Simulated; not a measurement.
# C₈H₁₉O₃P: a spread of methods and bases

Aim: run C₈H₁₉O₃P under a spread of inputs, and see what each costs and gives.

Program: an electronic-structure code, Gaussian basis. Level of theory: the settings change from run to run. These are calculated values, not measurements.

4 further runs of the same task are left out: 4 that didn't finish. Runs told in other sessions of the task aren't counted.

## Step 1: The relaxed structure

The geometry comes from an earlier relaxation with PBE-D4/def2-SVP; it is a stationary point, not always the lowest conformer.

SMILES `CCCCCCCCP(=O)(O)O`, 31 atoms, charge 0, spin multiplicity 1.

Atoms are counted from 1 here; the program's logs count them from 0.

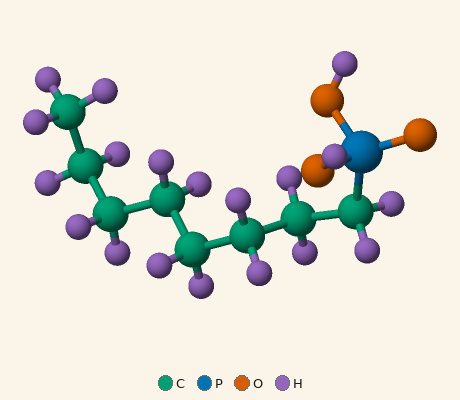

The geometry (carbon teal, phosphorus blue, oxygen orange, hydrogen purple).

## Step 2: HSE06/STO-3G

Options: charge -1, multiplicity 2, D3(BJ) dispersion, high accuracy, the search for lower states set to off.

Contents of in.yaml:

```yaml
crystal:
  periodic: [false, false, false]
  atoms:
    - {symbol: C, position_ang: [3.815066, 0.341576, 1.623752]}
    - {symbol: C, position_ang: [3.810288, -0.375479, 0.271188]}
    - {symbol: C, position_ang: [2.818871, 0.197144, -0.751863]}
    - {symbol: C, position_ang: [1.341974, 0.069370, -0.362898]}
    - {symbol: C, position_ang: [0.386206, 0.581837, -1.446289]}
    - {symbol: C, position_ang: [-1.098526, 0.557422, -1.062007]}
    - {symbol: C, position_ang: [-1.653757, -0.851027, -0.819270]}
    - {symbol: C, position_ang: [-3.172041, -0.923400, -0.599050]}
    - {symbol: P, position_ang: [-3.836440, -0.166926, 0.910926]}
    - {symbol: O, position_ang: [-5.241242, -0.505092, 1.323028]}
    - {symbol: O, position_ang: [-2.693135, -0.586632, 2.022823]}
    - {symbol: O, position_ang: [-3.611314, 1.447912, 0.658882]}
    - {symbol: H, position_ang: [2.838139, 0.258957, 2.142706]}
    - {symbol: H, position_ang: [4.034215, 1.423866, 1.503695]}
    - {symbol: H, position_ang: [4.583404, -0.079858, 2.303276]}
    - {symbol: H, position_ang: [3.589816, -1.456088, 0.424430]}
    - {symbol: H, position_ang: [4.832497, -0.338221, -0.164193]}
    - {symbol: H, position_ang: [2.974889, -0.311724, -1.729176]}
    - {symbol: H, position_ang: [3.057093, 1.270556, -0.933686]}
    - {symbol: H, position_ang: [1.122203, -0.997510, -0.133874]}
    - {symbol: H, position_ang: [1.144290, 0.624562, 0.580956]}
    - {symbol: H, position_ang: [0.669668, 1.625603, -1.706465]}
    - {symbol: H, position_ang: [0.538925, -0.009259, -2.378718]}
    - {symbol: H, position_ang: [-1.258003, 1.183849, -0.158395]}
    - {symbol: H, position_ang: [-1.691830, 1.043786, -1.867323]}
    - {symbol: H, position_ang: [-1.151075, -1.316573, 0.053602]}
    - {symbol: H, position_ang: [-1.410583, -1.491983, -1.695683]}
    - {symbol: H, position_ang: [-3.511484, -1.978592, -0.535865]}
    - {symbol: H, position_ang: [-3.731876, -0.460658, -1.440191]}
    - {symbol: H, position_ang: [-3.134298, -0.693135, 2.888981]}
    - {symbol: H, position_ang: [-4.361960, 1.915707, 1.076721]}
basis:
  gaussian: {orbitals: STO-3G}
total_charge: -1
magnetization: {spin_polarized: true, initial_magnetization: 1}
hamiltonian: {xc: {name: HSE06}, dispersion: d3bj}
accuracy: high
scf: {lower_state_search: off}
```

On the command line:

```
$ dft run in.yaml --threads 4 --pin off --events-out ev --progress --plain --max-ram 6963MiB
```

Output:

```text
Functional definition: HSE06
  name "HSE06"
  cite "Heyd, Scuseria & Ernzerhof, J. Chem. Phys. 118, 8207 (2003) doi:10.1063/1.1564060"
  cite "Krukau, Vydrov, Izmaylov & Scuseria, J. Chem. Phys. 125, 224106 (2006) doi:10.1063/1.2404663"
  cite "Heyd & Scuseria, J. Chem. Phys. 120, 7274 (2004) doi:10.1063/1.1668634"
  cite "Ernzerhof & Perdew, J. Chem. Phys. 109, 3313 (1998) doi:10.1063/1.476928"
  cite "Perdew, Burke & Ernzerhof, Phys. Rev. Lett. 77, 3865 (1996) doi:10.1103/PhysRevLett.77.3865"
  parent pbe
  parameter a = 0.25
  parameter omega = 0.11/bohr
  # The whole range is PBE's own exchange, as in plane waves. The composition of these papers is wPBEh.
  exchange = pbe_x - a*pbe_x_sr(omega) + a*exact_x_sr(omega)
  correlation = pbe_c
these checks for a lower state are left out or cut short: stability, starts, cluster_reference, orbital_swaps, neighbouring_geometries, increment
2025 factors; integrals over basis functions are off by at most 3.9e-8 eV
156 factors; integrals over basis functions are off by at most 6.6e-10 eV
mean field evaluation 1: about -23706.2700 eV, gradient 3.0e1 eV
mean field evaluation 2: about -23671.5279 eV, gradient 8.8e1 eV
mean field evaluation 4: about -23712.9025 eV, gradient 7.3e0 eV
mean field evaluation 8: about -23713.2389 eV, gradient 7.9e-1 eV
mean field evaluation 16: about -23713.2534 eV, gradient 5.0e-3 eV
mean field -23713.25340070 eV, -871.4459890552 hartree, gradient 4.5e-8 eV, S^2 0.755840; 0 other end points of the search recorded, 0 dependent functions left out
reference -23713.25340504 eV, -871.4459892149 hartree; 54, 53 occupied and 29, 30 virtual orbitals, 2025 factors
Total energy: -23713.79640509 eV, -871.4659440985 hartree
Checks for a lower state left out: stability, starts, cluster_reference, orbital_swaps, neighbouring_geometries, increment
```

It took 8 s on 4 threads of Arm Neoverse V2, shared host.

⟨S²⟩ 0.756.

## Step 3: wB97M-V/def2-TZVP

Edit in.yaml of step 2 so:

```diff
@@ -35,7 +35,4 @@
 basis:
-  gaussian: {orbitals: STO-3G}
-total_charge: -1
-magnetization: {spin_polarized: true, initial_magnetization: 1}
-hamiltonian: {xc: {name: HSE06}, dispersion: d3bj}
-accuracy: high
-scf: {lower_state_search: off}
+  gaussian: {orbitals: def2-TZVP}
+hamiltonian: {xc: {name: wB97M-V}}
+scf: {omitted_lower_state_checks: [starts]}
```

The command is unchanged.

Output, cut to the lines that bear on the results:

```text
Functional definition: wB97M-V
  name "wB97M-V"
  cite "Mardirossian & Head-Gordon, J. Chem. Phys. 144, 214110 (2016) doi:10.1063/1.4952647"
  cite "Becke, J. Chem. Phys. 107, 8554 (1997) doi:10.1063/1.475007"
  cite "Vydrov & Van Voorhis, J. Chem. Phys. 133, 244103 (2010) doi:10.1063/1.3521275"
  # Of w^i u^j: cxij and so on, Table III.
[...]
  gx(w, u) = 1 - cx + cx01*u + cx10*w
  gss(w, u) = css00 + css04*u^4 + css10*w + css20*w^2 + css43*w^4*u^3
  gos(w, u) = cos00 + cos10*w + (cos20 + cos21*u)*w^2 + (cos60 + cos61*u)*w^6
[...]
      + integral(e_c_pw_mod_opposite_spin*gos(b97_w_opposite, b97_u_opposite)) + vv10(b, c)
[...]
2999 factors; their error is unknown
833 factors; integrals over basis functions are off by at most 9.1e-6 eV
[...]
mean field -24038.54470102 eV, -883.4002238516 hartree, gradient 1.4e-5 eV, S^2 0.000000; 0 other end points of the search recorded, 0 dependent functions left out
reference -24038.54477943 eV, -883.4002267334 hartree; 53, 53 occupied and 439, 439 virtual orbitals, 2999 factors
Total energy: -24038.54477943 eV, -883.4002267334 hartree
Checks for a lower state left out: starts
```

Wall time 51 s (4 threads of Arm Neoverse V2, shared host); peak memory 2.6 GiB.

## Step 4: r2SCAN50/6-31G*

Options: D3(BJ) dispersion.

Edit in.yaml of step 3 so:

```diff
@@ -35,4 +35,5 @@
 basis:
-  gaussian: {orbitals: def2-TZVP}
-hamiltonian: {xc: {name: wB97M-V}}
+  gaussian: {orbitals: "6-31G*"}
+hamiltonian: {xc: {name: r2SCAN50}, dispersion: d3bj}
 scf: {omitted_lower_state_checks: [starts]}
+output: {forces: true}
```

Same command.

Output, cut to the lines that bear on the results:

```text
Warning: the engine holds no damping parameters fitted to this dispersion correction and functional, so the run takes those fitted to r2scan50 beside the three-body term, which d3bj leaves out (hamiltonian.dispersion, under Limitations)
Functional definition: r2SCAN50
  name "r2SCAN50"
  cite "Bursch, Neugebauer, Ehlert & Grimme, J. Chem. Phys. 156, 134105 (2022) doi:10.1063/5.0086040"
  cite "Furness, Kaplan, Ning, Perdew & Sun, J. Phys. Chem. Lett. 11, 8208 (2020) doi:10.1021/acs.jpclett.0c02405"
  cite "Furness, Kaplan, Ning, Perdew & Sun, J. Phys. Chem. Lett. 11, 9248 (2020) doi:10.1021/acs.jpclett.0c03077"
  parent r2scan
[...]
2306 factors; integrals over basis functions are off by at most 1.3e-3 eV
[...]
mean field -24025.92747776 eV, -882.9365494490 hartree, gradient 8.3e-5 eV, S^2 0.000000; 0 other end points of the search recorded, 0 dependent functions left out
[...]
reference -24025.92748505 eV, -882.9365497172 hartree; 53, 53 occupied and 169, 169 virtual orbitals, 2306 factors
[...]
Atom 21 at     0.669668     1.625603    -1.706465 Å, force    -0.213492    -0.698474     0.211123 eV/Å
Atom 22 at     0.538925    -0.009259    -2.378718 Å, force    -0.119928     0.372329     0.651486 eV/Å
Atom 23 at    -1.258003     1.183849    -0.158395 Å, force     0.134614    -0.455961    -0.600337 eV/Å
Atom 24 at    -1.691830     1.043786    -1.867323 Å, force     0.421711    -0.351846     0.517596 eV/Å
Atom 25 at    -1.151075    -1.316573     0.053602 Å, force    -0.351357     0.347236    -0.606779 eV/Å
Atom 26 at    -1.410583    -1.491983    -1.695683 Å, force    -0.210647     0.456476     0.589526 eV/Å
Atom 27 at    -3.511484    -1.978592    -0.535865 Å, force     0.296817     0.686294    -0.083037 eV/Å
Atom 28 at    -3.731876    -0.460658    -1.440191 Å, force     0.428018    -0.316828     0.565556 eV/Å
Atom 29 at    -3.134298    -0.693135     2.888981 Å, force     0.477925     0.082996    -0.829846 eV/Å
Atom 30 at    -4.361960     1.915707     1.076721 Å, force     0.745586    -0.392994    -0.440135 eV/Å
Dipole moment:     0.299974     0.102604    -0.022999 e Å
Checks for a lower state left out: starts
```

It took 14 s on 4 threads of Arm Neoverse V2, shared host; peak memory 0.88 GiB.

Largest force 2.492 eV/Å, dipole 1.53 D.

## Step 5: HF/def2-mTZVPP

Edit in.yaml of step 4 so:

```diff
@@ -35,4 +35,4 @@
 basis:
-  gaussian: {orbitals: "6-31G*"}
-hamiltonian: {xc: {name: r2SCAN50}, dispersion: d3bj}
+  gaussian: {orbitals: def2-mTZVPP}
+hamiltonian: {xc: {name: HF}}
 scf: {omitted_lower_state_checks: [starts]}
```

Launched as before.

Output, cut to the lines that bear on the results:

```text
Functional definition: HF
  name "HF"
  cite "Fock, Z. Phys. 61, 126 (1930) doi:10.1007/BF01340294"
  parent pbe
[...]
3223 factors; integrals over basis functions are off by at most 1.2e-3 eV
[...]
mean field -23935.65338428 eV, -879.6190377039 hartree, gradient 1.4e-5 eV, S^2 0.000000; 0 other end points of the search recorded, 0 dependent functions left out
[...]
reference -23935.65338428 eV, -879.6190377039 hartree; 53, 53 occupied and 293, 293 virtual orbitals, 3223 factors
Total energy: -23935.65338428 eV, -879.6190377039 hartree
Atom 0 at     3.815066     0.341576     1.623752 Å, force    -0.041044     0.411058     0.691896 eV/Å
Atom 1 at     3.810288    -0.375479     0.271188 Å, force     0.446646    -0.735516    -0.200563 eV/Å
Atom 2 at     2.818871     0.197144    -0.751863 Å, force     0.226517     0.470298    -0.775061 eV/Å
[...]
Atom 22 at     0.538925    -0.009259    -2.378718 Å, force    -0.138793     0.430694     0.711962 eV/Å
Atom 23 at    -1.258003     1.183849    -0.158395 Å, force     0.200306    -0.513688    -0.736925 eV/Å
Atom 24 at    -1.691830     1.043786    -1.867323 Å, force     0.487870    -0.380440     0.563783 eV/Å
Atom 25 at    -1.151075    -1.316573     0.053602 Å, force    -0.412901     0.380418    -0.751898 eV/Å
Atom 26 at    -1.410583    -1.491983    -1.695683 Å, force    -0.253376     0.503547     0.667541 eV/Å
Atom 27 at    -3.511484    -1.978592    -0.535865 Å, force     0.329520     0.758257    -0.100893 eV/Å
Atom 28 at    -3.731876    -0.460658    -1.440191 Å, force     0.456465    -0.375550     0.628292 eV/Å
Atom 29 at    -3.134298    -0.693135     2.888981 Å, force     0.893153     0.110235    -1.323929 eV/Å
Atom 30 at    -4.361960     1.915707     1.076721 Å, force     1.287251    -0.565276    -0.763624 eV/Å
Dipole moment:     0.393682     0.100542    -0.090343 e Å
Checks for a lower state left out: starts
```

Run time: 15 s. Hardware: 4 threads of Arm Neoverse V2, shared host; peak memory 1.7 GiB.

Largest force 3.148 eV/Å, dipole 2.00 D.

## Step 6: All runs side by side

```
            level  charge  multiplicity  geometry  functions  energy (eV)  time
     HSE06/STO-3G      -1             2   relaxed         83   -23713.796   8 s
wB97M-V/def2-TZVP       0             1   relaxed        492   -24038.545  51 s
  r2SCAN50/6-31G*       0             1   relaxed        222   -24026.241  14 s
   HF/def2-mTZVPP       0             1   relaxed        346   -23935.653  15 s
```

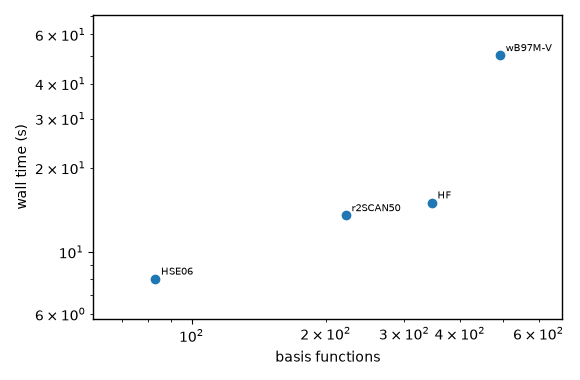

Wall time against the number of basis functions (shared host).

## Step 7: Outcome

| quantity | value |
| --- | --- |
| runs | 4 |
| quickest | HSE06/STO-3G, 8 s |
| slowest | wB97M-V/def2-TZVP, 51 s |
| spread of total energies, same state and geometry | 102.9 eV |
| dipole, same state and geometry | 1.53 to 2.00 D |

**Reading.** Run time spans a factor of 6, from HSE06/STO-3G to wB97M-V/def2-TZVP. The jobs differ in tasks and options as well as level. Total energies at one charge and spin differ by 103 eV between levels, so only differences within one level mean anything. At the PBE-D4/def2-SVP geometry and in the same state, the sound runs without point charges leave forces up to 3.15 eV/Å (HF/def2-mTZVPP).
